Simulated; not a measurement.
# Zone-centre vibrations of HfO₂

HfO₂, monoclinic, space group P2₁/c (No. 14); a = 5.048 Å, b = 5.141 Å, c = 5.216 Å and β = 99.6°. Zone-centre modes computed with LDA by linear response (a plane-wave cutoff of 420 eV and 4 × 4 × 4 k-points), at the computed lattice constants. Each line is drawn with a width of 10 cm⁻¹, chosen for the plot; the lines are those of transverse modes, and the longitudinal ones of polar modes lie higher.

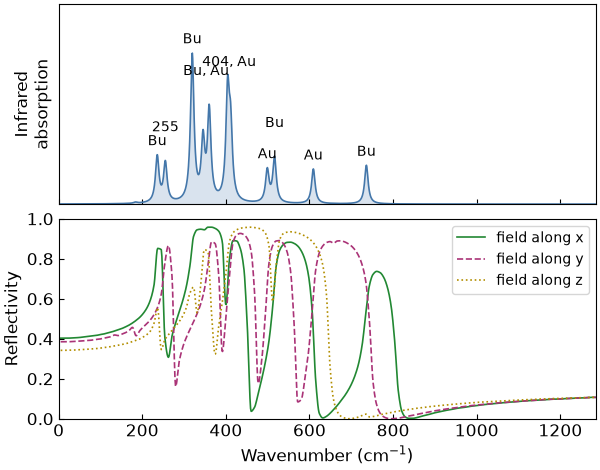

The primitive cell has 12 atoms, so there are 33 optical modes at the zone centre; they fall on 32 frequencies. The strongest infrared line is the Bu one at 319.7 cm⁻¹. With the field along x more than 80 % of the light is reflected from about 235 to 245 cm⁻¹, from about 315 to 395 cm⁻¹, from about 410 to 440 cm⁻¹ and from about 525 to 590 cm⁻¹: reststrahlen bands. The reflectivity treats each mode as an oscillator whose damping is assumed to be 2 % of its frequency.

Cost of the run (DFPT phonons, LDA, HfO2, 12 atoms, k-mesh 4×4×4, cutoff 420 eV): 2.8 min of wall time on 8 threads of Arm Neoverse V2, shared host.
